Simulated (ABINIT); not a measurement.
**Optical-spectrum calculation, with input and output: AgI$_{2}$ (part 1 of 2)**

- system: AgI$_{2}$ (3 atoms in the cell)
- method: Kohn-Sham DFT of a periodic cell, LDA, HGH LDA semicore, no spin polarisation (ABINIT 10.8.3)

The structure derives from a Materials Project entry.

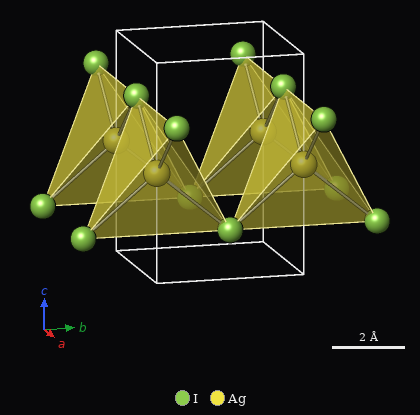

The structure (polyhedral view of the cell of the calculation, seen slightly off an axis; polyhedra are completed across the faces of the cell). An atom can appear more than once, as a periodic image.

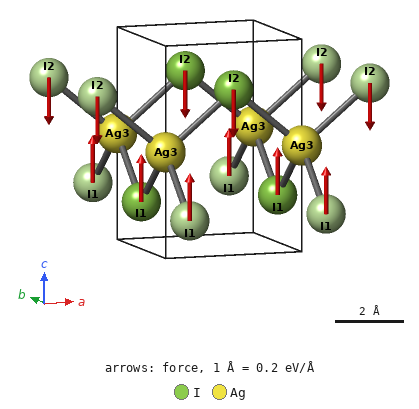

Forces on the atoms as red arrows (ball-and-stick view of the cell of the calculation, seen slightly off an axis; neighbours outside the cell are drawn fainter; atoms are numbered from 1 in the order of the input). The largest act on I1, I2 (0.29 eV/Å). The geometry is not a stationary point of this energy.

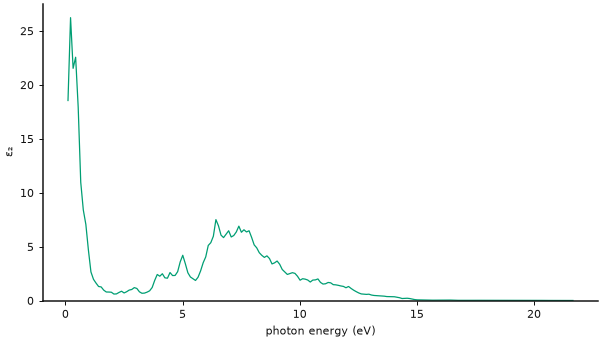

Imaginary part of the dielectric function (first component that the program prints). The highest peak, 26.2, lies at 0.22 eV.

The input that produced these results follows, with the program's output.

Input file:
```
ndtset 3

pp_dirpath "./"
pseudos "I.hgh, Ag_sc.hgh"

acell 3*1.0 Angstrom
rprim
     4.2857280000     0.0000000000     0.0000000000
     0.0000000000     4.2857280000     0.0000000000
     0.0000000000     0.0000000000     6.3547810000
ntypat 2
znucl 53 47
natom 3
typat 1 1 2
xred
            0.0            1/2   0.2222380000
            1/2            0.0   0.7777620000
            0.0            0.0            1/2

ecut 38.0

ngkpt 8 8 4
nshiftk 1
shiftk 0.5 0.5 0.5
istwfk *1

ixc 7

occopt 3
tsmear 0.00183747

nstep 80
diemix 0.9

iomode 3
prteig 0
prtebands 0

nband1 17
tolvrs1 1.0e-12
prtden1 1
prtwf1 0
kptopt1 1

iscf2 -3
getden2 1
nband2 22
nbdbuf2 4
tolwfr2 1.0e-12
nstep2 120
prtden2 0
kptopt2 1

optdriver3 8
wfk_task3 "wfk_optics_fullbz"
getwfk3 2
nband3 18
kptopt3 1
prtevk3 1
inclvkb3 2
```

File optic.abi:
```
&FILES
 ddkfile_1 = 'runo_DS3_1_EVK.nc',
 ddkfile_2 = 'runo_DS3_2_EVK.nc',
 ddkfile_3 = 'runo_DS3_3_EVK.nc',
 wfkfile = 'runo_DS3_WFK.nc'
/
&PARAMETERS
 broadening = 0.003675,
 domega = 0.002,
 maxomega = 0.8,
 scissor = 0.000000,
 tolerance = 0.002
/
&COMPUTATIONS
 num_lin_comp = 2,
 lin_comp = 11,33,
 num_nonlin_comp = 0
/
```

Run as:
```bash
abinit run.abi > log 2>&1
optic optic.abi > optic.log 2>&1
```

The program's output:
```
.Version 10.8.3 of ABINIT
 DATASET    1 : space group P-4 m 2 (#115); Bravais tP (primitive tetrag.)
================================================================================
 Values of the parameters that define the memory need for DATASET  1.
     intxc =       0    ionmov =       0      iscf =       7    lmnmax =       7
     lnmax =       7     mgfft =      72  mpssoang =       3    mqgrid =    3333
     natom =       3  nloc_mem =       1    nspden =       1   nspinor =       1
    nsppol =       1      nsym =       8    n1xccc =       0    ntypat =       2
    occopt =       3   xclevel =       1
       mpw =        8828          nfft =      165888          nkpt =          20
================================================================================
================================================================================

 DATASET    2 : space group P-4 m 2 (#115); Bravais tP (primitive tetrag.)
================================================================================
 Values of the parameters that define the memory need for DATASET  2.
     intxc =       0    ionmov =       0      iscf =      -3    lmnmax =       7
     lnmax =       7     mgfft =      72  mpssoang =       3    mqgrid =    3333
     natom =       3  nloc_mem =       1    nspden =       1   nspinor =       1
    nsppol =       1      nsym =       8    n1xccc =       0    ntypat =       2
    occopt =       3   xclevel =       1
       mpw =        8828          nfft =      165888          nkpt =          20
================================================================================
================================================================================

 DATASET    3 : space group P-4 m 2 (#115); Bravais tP (primitive tetrag.)
================================================================================
 Values of the parameters that define the memory need for DATASET  3.
     intxc =       0    ionmov =       0      iscf =       7    lmnmax =       7
     lnmax =       7     mgfft =      72  mpssoang =       3    mqgrid =    3333
     natom =       3  nloc_mem =       1    nspden =       1   nspinor =       1
    nsppol =       1      nsym =       8    n1xccc =       0    ntypat =       2
    occopt =       3   xclevel =       1
       mpw =        8828          nfft =      165888          nkpt =          20
================================================================================
================================================================================

--------------------------------------------------------------------------------
------------- Echo of variables that govern the present computation ------------
--------------------------------------------------------------------------------
 -outvars: echo values of preprocessed input variables --------
            acell      1.8897261259E+00  1.8897261259E+00  1.8897261259E+00 Bohr
              amu      1.26904470E+02  1.07868200E+02
           diemix      9.00000000E-01
             ecut      3.80000000E+01 Hartree
           getden1          0
           getden2          1
           getden3          0
           getwfk1          0
           getwfk2          0
           getwfk3          2
             iscf1          7
             iscf2         -3
             iscf3          7
              ixc           7
           jdtset        1    2    3
         kptrlatt        8    0    0      0    8    0      0    0    4
          kptrlen      4.80351827E+01
            natom           3
            nband1         17
            nband2         22
            nband3         18
           nbdbuf1          0
           nbdbuf2          4
           nbdbuf3          0
           ndtset           3
            ngfft          48      48      72
             nkpt          20
            nstep1         80
            nstep2        120
            nstep3         80
             nsym           8
           ntypat           2
           occopt           3
        optdriver1          0
        optdriver2          0
        optdriver3          8
           prtden1          1
           prtden2          0
           prtden3          1
        prtebands           0
           prteig           0
           prtevk1          0
           prtevk2          0
           prtevk3          1
            prtwf1          0
            prtwf2          1
            prtwf3          1
            rprim      4.2857280000E+00  0.0000000000E+00  0.0000000000E+00
                       0.0000000000E+00  4.2857280000E+00  0.0000000000E+00
                       0.0000000000E+00  0.0000000000E+00  6.3547810000E+00
           shiftk      5.00000000E-01  5.00000000E-01  5.00000000E-01
          spgroup         115
           tolvrs1     1.00000000E-12
           tolvrs2     0.00000000E+00
           tolvrs3     0.00000000E+00
           tolwfr1     0.00000000E+00
           tolwfr2     1.00000000E-12
           tolwfr3     0.00000000E+00
           tsmear      1.83747000E-03 Hartree
            typat      1  1  2
         wfk_task1          0
         wfk_task2          0
         wfk_task3          7
           xangst      0.0000000000E+00  2.1428640000E+00  1.4122738199E+00
                       2.1428640000E+00  0.0000000000E+00  4.9425071801E+00
                       0.0000000000E+00  0.0000000000E+00  3.1773905000E+00
            xcart      0.0000000000E+00  4.0494260851E+00  2.6688107344E+00
                       4.0494260851E+00  0.0000000000E+00  9.3399849458E+00
                       0.0000000000E+00  0.0000000000E+00  6.0043978401E+00
             xred      0.0000000000E+00  5.0000000000E-01  2.2223800000E-01
                       5.0000000000E-01  0.0000000000E+00  7.7776200000E-01
                       0.0000000000E+00  0.0000000000E+00  5.0000000000E-01
            znucl       53.00000   47.00000

================================================================================

 chkinp: Checking input parameters for consistency, jdtset=   1.

 chkinp: Checking input parameters for consistency, jdtset=   2.

 chkinp: Checking input parameters for consistency, jdtset=   3.

================================================================================
== DATASET  1 ==================================================================

--- !DatasetInfo
iteration_state: {dtset: 1, }
dimensions: {natom: 3, nkpt: 20, mband: 17, nsppol: 1, nspinor: 1, nspden: 1, mpw: 8828, }
cutoff_energies: {ecut:  38.0, pawecutdg:  -1.0, }
electrons: {nelect:   2.50000000E+01, charge:   0.00000000E+00, occopt:   3.00000000E+00, tsmear:   1.83747000E-03, }
meta: {optdriver: 0, ionmov: 0, optcell: 0, iscf: 7, paral_kgb: 0, }
...

 Exchange-correlation functional for the present dataset will be:
  LDA: Perdew-Wang 92 LSD fit to Ceperley-Alder data - ixc=7
  J.P.Perdew and Y.Wang, PRB 45, 13244 (1992)

 Real(R)+Recip(G) space primitive vectors, cartesian coordinates (Bohr,Bohr^-1):
 R(1)=  8.0988522  0.0000000  0.0000000  G(1)=  0.1234743  0.0000000  0.0000000
 R(2)=  0.0000000  8.0988522  0.0000000  G(2)=  0.0000000  0.1234743  0.0000000
 R(3)=  0.0000000  0.0000000 12.0087957  G(3)=  0.0000000  0.0000000  0.0832723
 Unit cell volume ucvol=  7.8767380E+02 bohr^3
 Angles (23,13,12)=  9.00000000E+01  9.00000000E+01  9.00000000E+01 degrees

 getcut: wavevector=  0.0000  0.0000  0.0000  ngfft=  48  48  72
         ecut(hartree)=     38.000   => boxcut(ratio)=   2.13580

--- Pseudopotential description ------------------------------------------------
- pspini: atom type   1  psp file is ./I.hgh
  53.00000   7.00000     10605                znucl, zion, pspdat
    3    1    2    0      2001   0.00000      pspcod,pspxc,lmax,lloc,mmax,r2well

 pspatm : COMMENT -
  the projectors are not normalized,
  so that the KB energies are not consistent with
  definition in PRB44, 8503 (1991).
  However, this does not influence the results obtained hereafter.

- pspini: atom type   2  psp file is ./Ag_sc.hgh
  47.00000  11.00000     10605                znucl, zion, pspdat
    3    1    2    0      2001   0.00000      pspcod,pspxc,lmax,lloc,mmax,r2well

 pspatm : COMMENT -
  the projectors are not normalized,
  so that the KB energies are not consistent with
  definition in PRB44, 8503 (1991).
  However, this does not influence the results obtained hereafter.

   3.35283572E+03                                ecore*ucvol(ha*bohr**3)
--------------------------------------------------------------------------------

================================================================================

--- !BeginCycle
iteration_state: {dtset: 1, }
solver: {iscf: 7, nstep: 80, nline: 4, wfoptalg: 0, }
tolerances: {tolvrs: 1.00E-12, }
...

     iter   Etot(hartree)      deltaE(h)  residm     vres2
 ETOT  1  -58.028749888493    -5.803E+01 5.641E-01 7.751E+03
 ETOT  2  -60.018135805143    -1.989E+00 2.315E-02 2.523E+02
 ETOT  3  -60.048856020362    -3.072E-02 4.572E-03 2.570E+02
 ETOT  4  -60.076686847268    -2.783E-02 9.963E-03 8.442E+00
 ETOT  5  -60.076759190690    -7.234E-05 1.633E-03 9.229E+00
 ETOT  6  -60.077873707295    -1.115E-03 7.127E-04 2.560E-01
 ETOT  7  -60.077898788440    -2.508E-05 9.749E-05 1.527E-02
 ETOT  8  -60.077900762384    -1.974E-06 6.556E-05 9.428E-04
 ETOT  9  -60.077900814380    -5.200E-08 3.096E-05 7.455E-05
 ETOT 10  -60.077900823254    -8.875E-09 2.065E-05 4.883E-07
 ETOT 11  -60.077900823232     2.216E-11 9.321E-06 5.604E-07
 ETOT 12  -60.077900823274    -4.168E-11 6.322E-06 1.650E-09
 ETOT 13  -60.077900823274    -9.237E-14 2.792E-06 1.154E-10
 ETOT 14  -60.077900823273     8.882E-13 1.924E-06 5.243E-12
 ETOT 15  -60.077900823276    -2.593E-12 8.413E-07 1.340E-13

 At SCF step   15       vres2   =  1.34E-13 < tolvrs=  1.00E-12 =>converged.

 Cartesian components of stress tensor (hartree/bohr^3)
  sigma(1 1)=  1.17142431E-04  sigma(3 2)=  0.00000000E+00
  sigma(2 2)=  1.17142431E-04  sigma(3 1)=  0.00000000E+00
  sigma(3 3)=  1.23603024E-04  sigma(2 1)=  0.00000000E+00
```

Run time: the ABINIT run behind this (3 atoms in its input) took 8.5 min (wall time) on one thread of AMD EPYC 7571. The host was shared with other jobs.
